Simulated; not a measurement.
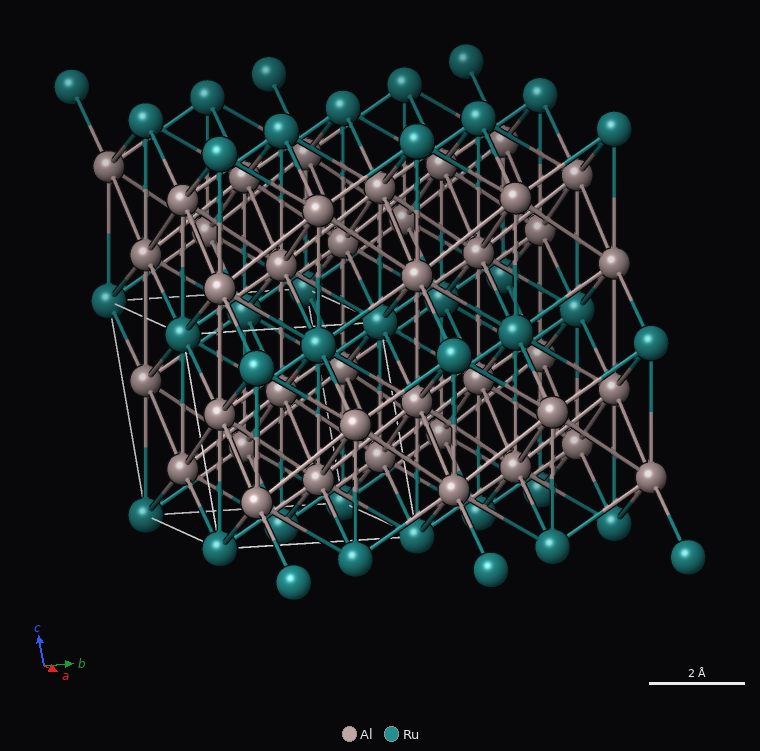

The starting structure (ball-and-stick view of the cell of the calculation, repeated 2 × 2 × 2, seen slightly off an axis). Near neighbours in the crystal (not all of them lie inside the picture): Al has 5 Al at 2.70 to 2.71 Å and 5 Ru at 2.60 to 2.89 Å; Ru has 10 Al at 2.60 to 2.89 Å.

Al2Ru: geometry relaxation (part 1 of 2)

- system: Al2Ru (I4/mmm, 6 atoms in the cell)
- method: DFT, PBE, plane waves, PAW, Ueff = 4 eV on Ru d, no spin polarisation

The structure derives from a Materials Project entry.

The input
```yaml
crystal:
  lattice:
    - [-3.1497134196, -3.1497134196, 0.0]
    - [-3.1497134196, 3.1497134196, 0.0]
    - [1.5748567098, 1.5748567098, -4.2372364937]
  atoms:
    - { symbol: Al, position: [0.8406423935, 0.5, 0.681284787] }
    - { symbol: Al, position: [0.3406423935, 0.0, 0.681284787] }
    - { symbol: Al, position: [0.1593576065, 0.5, 0.318715213] }
    - { symbol: Al, position: [0.6593576065, 0.0, 0.318715213] }
    - { symbol: Ru, position: [0.5, 0.5, 0.0] }
    - { symbol: Ru, position: [0.0, 0.0, 0.0] }
basis:
  ecutwfc: 420
kpoints:
  mp_grid: { grid: [10, 8, 10] }
hamiltonian:
  xc: pbe
  hubbard: { sites: [{ species: Ru, l: d, u_eff: 4.0 }], double_counting: fll }
scf:
  occupations: { method: gaussian, width: 0.1 }
  convergence: { dr2_threshold: 1.0e-05 }
  eigensolver: { kind: davidson }
output:
  forces: true
  eigenvalues: true
  stress: true
relax:
  adjacent_minimum: "off"
  f_tol: 0.015
  max_steps: 60
  cell: { stress_tol: 0.15 }
```

Hardware: 1 thread of Arm Neoverse V1, 24 GiB of memory available, shared host.

Launch command:
```bash
dft run input.yaml --threads 1 --pin off --max-ram 2560MiB --backend cpu --events-out ev --progress --plain --runs-dir out
```

Log
```
Warning: scf.convergence.dr2_threshold = 1e-5 eV is looser than this run's default, which is 1e-7 eV or tighter. The error in the forces grows as the threshold's square root, so leave the key out unless less accurate forces are enough
Warning: relax.cell: scf.convergence.dr2_threshold = 1e-5 eV is looser than the 5.4e-9 eV advised for a relaxation that steers and ends on the stress (1e-10 eV for each atom of the cell: 6, times the square of relax.cell.stress_tol = 0.15 GPa over its default 0.05). What an SCF threshold leaves in a stress goes as its square root, and in the free energy as the threshold itself, and one threshold admits the most on a small cell: of the crystals measured, under no hybrid functional and no lock of the moments, on runs that ended without the residual-converged pass, on stresses that held no estimate of that error, the worst erred by over 100 MPa in a component at 1e-7 eV an atom and by under 5 at 1e-10. Set scf.convergence.dr2_threshold to 5.4e-9 eV or tighter. The threshold is an SCF's pass mark: one that does not reach it within its budget of iterations ends unconverged, or closes short of it on a stop that the run arms, and scf.convergence.dr2_threshold's page says what that costs each kind of run
The last accepted step is kept in [file] (removed where the run ends without a failure and the disk answers)
Al: projections on atomic orbitals take those of the free atom [Ne] 3s2 3p1, of charge +0.00 (hamiltonian.pseudopotentials.projection_atoms); the dataset's partial waves leave at most 3.3e-8 of an orbital's norm unspanned inside its sphere
Ru: projections on atomic orbitals take those of the free atom [Ar 3d10] 4s2 4p6 4d7 5s1, of charge +0.00 (hamiltonian.pseudopotentials.projection_atoms); the dataset's partial waves leave at most 8.1e-6 of an orbital's norm unspanned inside its sphere
Engine: dft, aarch64-unknown-linux-gnu
Pseudopotentials: kind: paw
Pseudopotential: Al, paw, valence charge 3, recommended cutoff 420 eV (normal), Al.paw
Pseudopotential: Ru, paw, valence charge 16, recommended cutoff 420 eV (normal), Ru.paw
Functional definition: PBE
  parameter kappa = 0.804
  parameter beta = 0.06672455060314922
  exchange = pbe_x(kappa = kappa, mu = beta*pi^2/3)
  correlation = pbe_c(beta = beta)
davidson cushion auto → off  (block headroom 6 ≥ Hubbard manifold empty extent 3; pin scf.eigensolver.cushion to override)
Crystal: 6 atoms, lattice volume = 84.073 Å³
Basis set: ecut = 420 eV, 1623 PW (Γ), exchange–correlation on 60×60×64 points (8 copies of the dense FFT grid, shifted against one another)
Bands: 28, of which v1, the nominal top of the filled ones, is band 22 counted from 1 (21 counted from 0)
Symmetry: 16 space group operations
Space group: I4/mmm (ITA 139), of the structure as read, at distance tolerance 4.4e-5 Å
k-points: 155 of 800
Non-local potential: Al, projectors of the file, l = 0: 2, l = 1: 2, l = 2: 1
Non-local potential: Ru, projectors of the file, l = 0: 3, l = 1: 2, l = 2: 2, l = 3: 1
PAW form: soft (Blöchl's): semilocal exchange-correlation on the pseudo side does not see the compensation charge
PAW one-centre angular grid: Al, 110 points (default); XC on 64 Gauss nodes
PAW one-centre angular grid: Ru, 590 points (default); XC on 64 Gauss nodes
Initial density: superposition of atomic densities (chi_scale 0.1, normalization cell, long waves of neutral atoms under a Hubbard term (reshape's long-wave potential 0.00 eV rms, cloud 2.67 Å wide))
Initial wavefunctions: pseudopotential atomic-orbital guess
Functional: x = pbe(κ = 0.804, μ = 0.2195149727645171), c = pbe(β = 0.06672455060314922)
iter 1 solved again at ethr=2.33e-2 eV; its pass at ethr=1.00e-1 eV (dr2=1.02e1 eV) is discarded
SCF iter   1: F=—  HF=-13905.993293 eV  |F-HF|=—  |Δ(HF+E_count)|=         —  Δρ=1.01e-1  dr2=1.03e1  ethr=2.33e-2  ⟨swp⟩=2.1  Hψ=22289  notcnv=0
preconditioner: auto → Resta (q_TF=auto, 2.449 Å⁻¹)  ε∞=11.3  [insulator: Δε(μ)=0.481 eV  Ē_g=6.668 eV  σ=0.100 eV  W_gap=1.00  n_scr=20 (ndim 8)  ℏωp=21.4 eV  f_vac=0.000  D(μ)=0.00/eV (n_scr^D=0)  ε∞_Penn≈11.3]
SCF iter   2: F=—  HF=-13904.436534 eV  |F-HF|=—  |Δ(HF+E_count)|=    1.56e0  Δρ=3.37e-2  dr2=1.07e0  ethr=2.33e-2  ⟨swp⟩=3.2  Hψ=10395  notcnv=0
preconditioner: auto → Kerker (q_TF=auto, 2.449 Å⁻¹)  [metal: Δε(μ)=0.029 eV  Ē_g=6.730 eV  σ=0.100 eV  W_gap=0.16  n_scr=20 (ndim 8)  ℏωp=21.4 eV  f_vac=0.000  D(μ)=1.24/eV (n_scr^D=8)]
SCF iter   3: F=—  HF=-13904.513247 eV  |F-HF|=—  |Δ(HF+E_count)|=   7.67e-2  Δρ=2.11e-2  dr2=3.42e-1  ethr=2.43e-3  ⟨swp⟩=3.4  Hψ=9300  notcnv=0  defer=30
iter 4 solved again at ethr=5.47e-5 eV; its pass at ethr=7.78e-4 eV (dr2=2.41e-2 eV) is discarded
SCF iter   4: F=—  HF=-13904.502890 eV  |F-HF|=—  |Δ(HF+E_count)|=   1.04e-2  Δρ=5.29e-3  dr2=2.75e-2  ethr=5.47e-5  ⟨swp⟩=3.8  Hψ=18753  notcnv=0  defer=23
eigensolver tolerance schedule calibrated: the retry pair's looser diagonalisation under-reported the residual by θ = 0.12 (0.11/decade); ethr = c·dr2/N_el runs at the constant in force after the calibration composes with the one it found (an armed cap, an earlier calibration), c = 8.7e-2
SCF iter   5: F=—  HF=-13904.502378 eV  |F-HF|=—  |Δ(HF+E_count)|=   5.12e-4  Δρ=1.40e-3  dr2=1.82e-3  ethr=5.41e-5  ⟨swp⟩=3.0  Hψ=8337  notcnv=0  defer=15
SCF iter   6: F=—  HF=-13904.502155 eV  |F-HF|=—  |Δ(HF+E_count)|=   2.23e-4  Δρ=3.35e-4  dr2=1.45e-4  ethr=3.58e-6  ⟨swp⟩=3.9  Hψ=10132  notcnv=0  defer=13
SCF iter   7: F=-13904.502131 eV  HF=-13904.502133 eV  |F-HF|=1.97e-6  |Δ(HF+E_count)|=   2.17e-5  Δρ=4.48e-5  dr2=2.60e-6  ethr=2.85e-7  ⟨swp⟩=3.1  Hψ=8978  notcnv=0  defer=9
the search or the solves at the SCF's close seem to have found levels that the self-consistency loop had missed (the run counts 7). By its estimate they hold under 1e-12 electrons; where the run keeps them, the occupations were computed again with them
SCF 1 converged in 7 iterations: F = -13904.502131 eV  dr2 = 2.60e-6
  Residual-converged pass: ⟨swp⟩=3.5  Hψ=11142  notcnv=0  max |occ|·‖R‖ = 6.7e-5 eV (tolerance 6.7e-5 eV)  dr2=1.81e-6  dr2_onsite=1.91e-7  max |Δocc| = 1.6e-7
  greatest PAW one-centre occupation: 0.998 electrons in one spin orbital (limit 2), on the Ru atom at site 5 (counted from 0), in its partial waves of l = 0
relax step   1: F+E_penalty+E_count = -13904.50213120 eV  Δ(F+E_penalty+E_count) = +0.000e0 eV  max|allowed force component| = 2.095e-1 eV/Å  Δτ_max = 0.0000 Å  P = -1.564 GPa  Ω = 84.073 Å³  (7 SCF iters, accepted)
Crystal: 6 atoms, lattice volume = 83.267 Å³
Basis set: ecut = 420 eV, 1615 PW (Γ), exchange–correlation on 60×60×64 points (8 copies of the dense FFT grid, shifted against one another)
Initial density: handed on by an earlier stage of this run
Initial wavefunctions: those handed on with the density
iter 1 solved again at ethr=4.27e-6 eV; its pass at ethr=1.00e-1 eV (dr2=1.88e-3 eV) is discarded
SCF iter   1: F=—  HF=-13904.514385 eV  |F-HF|=—  |Δ(HF+E_count)|=         —  Δρ=1.05e-3  dr2=2.08e-3  ethr=4.27e-6  ⟨swp⟩=8.5  Hψ=27382  notcnv=3
preconditioner: auto → Kerker (q_TF=auto, 2.453 Å⁻¹)  [metal: Δε(μ)=0.071 eV  Ē_g=6.829 eV  σ=0.100 eV  W_gap=0.38  n_scr=20 (ndim 8)  ℏωp=21.5 eV  f_vac=0.000  D(μ)=0.47/eV (n_scr^D=0)]
SCF iter   2: F=—  HF=-13904.514087 eV  |F-HF|=—  |Δ(HF+E_count)|=   2.98e-4  Δρ=6.78e-4  dr2=9.73e-4  ethr=4.27e-6  ⟨swp⟩=2.0  Hψ=7790  notcnv=0
iter 3 solved again at ethr=4.17e-8 eV; its pass at ethr=2.21e-6 eV (dr2=1.84e-5 eV) is discarded
SCF iter   3: F=—  HF=-13904.513783 eV  |F-HF|=—  |Δ(HF+E_count)|=   3.04e-4  Δρ=1.02e-4  dr2=1.76e-5  ethr=4.17e-8  ⟨swp⟩=4.1  Hψ=18634  notcnv=0
SCF iter   4: F=-13904.513778 eV  HF=-13904.513779 eV  |F-HF|=4.79e-7  |Δ(HF+E_count)|=   4.17e-6  Δρ=3.24e-5  dr2=9.37e-7  ethr=4.00e-8  ⟨swp⟩=3.1  Hψ=9015  notcnv=0
the search or the solves at the SCF's close seem to have found levels that the self-consistency loop had missed (the run counts 4). By its estimate they hold under 1e-12 electrons; where the run keeps them, the occupations were computed again with them
SCF 2 converged in 4 iterations: F = -13904.513778 eV  dr2 = 9.37e-7
  Residual-converged pass: ⟨swp⟩=3.1  Hψ=9622  notcnv=0  max |occ|·‖R‖ = 6.6e-5 eV (tolerance 6.7e-5 eV)  dr2=9.58e-7  dr2_onsite=2.04e-7  max |Δocc| = 1.4e-7
relax step   2: F+E_penalty+E_count = -13904.51377842 eV  Δ(F+E_penalty+E_count) = -1.165e-2 eV  max|allowed force component| = 3.711e-2 eV/Å  Δτ_max = 0.0116 Å  P = +0.311 GPa  Ω = 83.267 Å³  energy of the carried Pulay correction = +3.494e-4 eV  (4 SCF iters, accepted)
Crystal: 6 atoms, lattice volume = 83.493 Å³
Basis set: ecut = 420 eV, 1619 PW (Γ), exchange–correlation on 60×60×64 points (8 copies of the dense FFT grid, shifted against one another)
iter 1 solved again at ethr=3.75e-6 eV; its pass at ethr=1.00e-1 eV (dr2=1.65e-3 eV) is discarded
SCF iter   1: F=—  HF=-13904.514877 eV  |F-HF|=—  |Δ(HF+E_count)|=         —  Δρ=1.00e-3  dr2=1.91e-3  ethr=3.75e-6  ⟨swp⟩=6.1  Hψ=25023  notcnv=0
preconditioner: auto → Kerker (q_TF=auto, 2.452 Å⁻¹)  [metal: Δε(μ)=0.060 eV  Ē_g=6.814 eV  σ=0.100 eV  W_gap=0.32  n_scr=20 (ndim 8)  ℏωp=21.5 eV  f_vac=0.000  D(μ)=0.48/eV (n_scr^D=0)]
SCF iter   2: F=—  HF=-13904.514554 eV  |F-HF|=—  |Δ(HF+E_count)|=   3.23e-4  Δρ=3.82e-4  dr2=2.41e-4  ethr=3.75e-6  ⟨swp⟩=3.0  Hψ=8144  notcnv=0
SCF iter   3: F=—  HF=-13904.514519 eV  |F-HF|=—  |Δ(HF+E_count)|=   3.44e-5  Δρ=2.02e-4  dr2=7.48e-5  ethr=5.48e-7  ⟨swp⟩=3.2  Hψ=8562  notcnv=0
iter 4 solved again at ethr=5.45e-9 eV; its pass at ethr=1.70e-7 eV (dr2=2.40e-6 eV) is discarded
SCF iter   4: F=-13904.514496 eV  HF=-13904.514498 eV  |F-HF|=1.62e-6  |Δ(HF+E_count)|=   2.13e-5  Δρ=3.64e-5  dr2=2.23e-6  ethr=5.45e-9  ⟨swp⟩=3.6  Hψ=18458  notcnv=0
the search or the solves at the SCF's close seem to have found levels that the self-consistency loop had missed (the run counts 4). By its estimate they hold under 1e-12 electrons; where the run keeps them, the occupations were computed again with them
SCF 3 converged in 4 iterations: F = -13904.514496 eV  dr2 = 2.23e-6
  Residual-converged pass: ⟨swp⟩=3.0  Hψ=8510  notcnv=0  max |occ|·‖R‖ = 6.6e-5 eV (tolerance 6.7e-5 eV)  dr2=2.13e-6  dr2_onsite=1.96e-7  max |Δocc| = 3.3e-9
relax step   3: F+E_penalty+E_count = -13904.51449625 eV  Δ(F+E_penalty+E_count) = -7.178e-4 eV  max|allowed force component| = 4.793e-3 eV/Å  Δτ_max = 0.0048 Å  P = -0.059 GPa  Ω = 83.493 Å³  energy of the carried Pulay correction = +2.512e-4 eV  (4 SCF iters, accepted)
Basis set: ecut = 420 eV, 1619 PW (Γ), exchange–correlation on 60×60×72 points (8 copies of the dense FFT grid, shifted against one another)
Initial wavefunctions: pseudopotential atomic-orbital guess (no wavefunctions were taken with the density)
iter 1 solved again at ethr=1.40e-7 eV; its pass at ethr=1.00e-1 eV (dr2=6.16e-5 eV) is discarded
SCF iter   1: F=—  HF=-13904.514275 eV  |F-HF|=—  |Δ(HF+E_count)|=         —  Δρ=5.18e-5  dr2=2.36e-6  ethr=1.40e-7  ⟨swp⟩=12.7  Hψ=41450  notcnv=1
preconditioner: auto → Kerker (q_TF=auto, 2.452 Å⁻¹)  [metal: Δε(μ)=0.063 eV  Ē_g=6.812 eV  σ=0.100 eV  W_gap=0.34  n_scr=20 (ndim 8)  ℏωp=21.5 eV  f_vac=0.000  D(μ)=0.44/eV (n_scr^D=0)]
SCF iter   2: F=-13904.514274 eV  HF=-13904.514275 eV  |F-HF|=6.69e-7  |Δ(HF+E_count)|=   2.31e-7  Δρ=2.98e-5  dr2=9.73e-7  ethr=5.36e-9  ⟨swp⟩=2.4  Hψ=7899  notcnv=0
SCF 4 converged in 2 iterations: F = -13904.514274 eV  dr2 = 9.73e-7
  Residual-converged pass: ⟨swp⟩=3.0  Hψ=8273  notcnv=0  max |occ|·‖R‖ = 6.7e-5 eV (tolerance 6.7e-5 eV)  dr2=9.19e-7  dr2_onsite=5.50e-8  max |Δocc| = 8.7e-9
relax step   4: F+E_penalty+E_count = -13904.51427436 eV  Δ(F+E_penalty+E_count) = +2.219e-4 eV  max|allowed force component| = 5.073e-3 eV/Å  Δτ_max = 0.0000 Å  P = -0.058 GPa  Ω = 83.493 Å³  stress off target by 6.60e-2 GPa  SCF on the basis re-selected at this cell (its energy is not comparable with the rows above)  (2 SCF iters)
```

Time and hardware: the run behind this (6 atoms in its input) took 1.9 min of wall time on one thread of Arm Neoverse V1. The machine was shared, so the time is rough. The program was a development build.
